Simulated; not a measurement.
**Single-point calculation of CH5Al2Li**

The run: single-point calculation of CH5Al2Li. Method and program: RKS r2SCAN-D4/def2-TZVPP.

The geometry comes from this level: PBE0-D4/def2-TZVP.

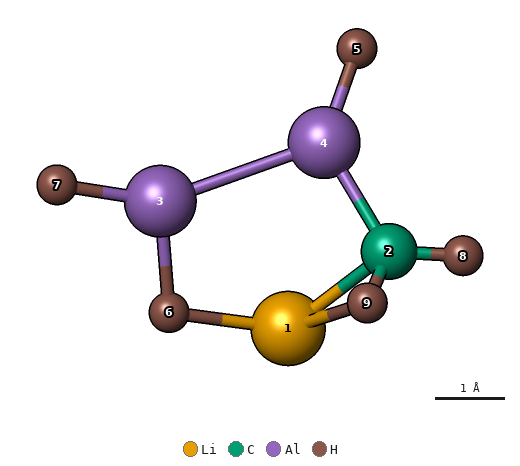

Fig. 1: The input geometry (ball-and-stick view, seen on its broad side; atoms are numbered from 1 in the order of the input). Sticks mark near contacts. Bond lengths as drawn: Al–Al 2.57 Å, Al–C 1.87 Å, Al–H 1.59 to 1.68 Å, C–H 1.09 to 1.11 Å, C–Li 2.04 Å and H–Li 1.84 to 2.00 Å.

The input
```yaml
crystal:
  periodic: [false, false, false]
  atoms:
    - {symbol: Li, position_ang: [-1.360758, 0.869393, 0.402773]}
    - {symbol: C, position_ang: [-0.851092, -1.096212, 0.583816]}
    - {symbol: Al, position_ang: [1.244952, 1.392673, -0.496012]}
    - {symbol: Al, position_ang: [0.392233, -1.007273, -0.805935]}
    - {symbol: H, position_ang: [0.546606, -1.957798, -2.073125]}
    - {symbol: H, position_ang: [-0.034952, 2.141927, 0.296926]}
    - {symbol: H, position_ang: [2.395609, 2.486326, -0.635741]}
    - {symbol: H, position_ang: [-1.483230, -1.967747, 0.754394]}
    - {symbol: H, position_ang: [-0.653385, -0.600842, 1.552078]}
basis:
  gaussian: {orbitals: def2-TZVPP}
hamiltonian: {xc: r2scan, dispersion: d4}
```

Run on 2 threads of Arm Neoverse V2, 95 GiB of memory available, shared host.

Launched with:
```bash
dft run in.yaml --threads 2 --pin off --events-out ev --progress --plain --max-ram 4352MiB
```

Log
```
Functional definition: r2SCAN
  name "r2SCAN"
  cite "Furness, Kaplan, Ning, Perdew & Sun, J. Phys. Chem. Lett. 11, 8208 (2020) doi:10.1021/acs.jpclett.0c02405"
  cite "Furness, Kaplan, Ning, Perdew & Sun, J. Phys. Chem. Lett. 11, 9248 (2020) doi:10.1021/acs.jpclett.0c03077"
  parent r2scan
  parameter k0 = 0.174
  parameter k1 = 0.065
  parameter a1 = 4.9479
  exchange = r2scan_x(k0 = k0, k1 = k1, a1 = a1)
  correlation = r2scan_c
1158 factors; their error is unknown
mean field evaluation 1: about -14500.0232 eV, gradient 7.4e1 eV
mean field evaluation 2: about -14426.1404 eV, gradient 1.3e2 eV
mean field evaluation 4: about -14514.1789 eV, gradient 9.5e0 eV
mean field evaluation 8: about -14514.5438 eV, gradient 2.5e-1 eV
mean field evaluation 16: about -14514.5313 eV, gradient 5.8e-4 eV
mean field -14514.53134408 eV, -533.3991885922 hartree, gradient 3.1e-5 eV, S^2 0.000000; 0 other end points of the search recorded, 0 dependent functions left out
reference -14514.53136183 eV, -533.3991892447 hartree; 20, 20 occupied and 184, 184 virtual orbitals, 1158 factors
Total energy: -14514.56861806 eV, -533.4005583858 hartree
```

Summary

| quantity | value |
| --- | --- |
| outcome | converged |
| total energy | −14514.5686 eV |
| mean-field energy | −14514.5314 eV |
| dispersion energy | −0.0373 eV |
| SCF solution under orbital rotations | stable |
| wall time | 6 s (CPU time 11 s) |
| peak memory | 0.25 GiB |
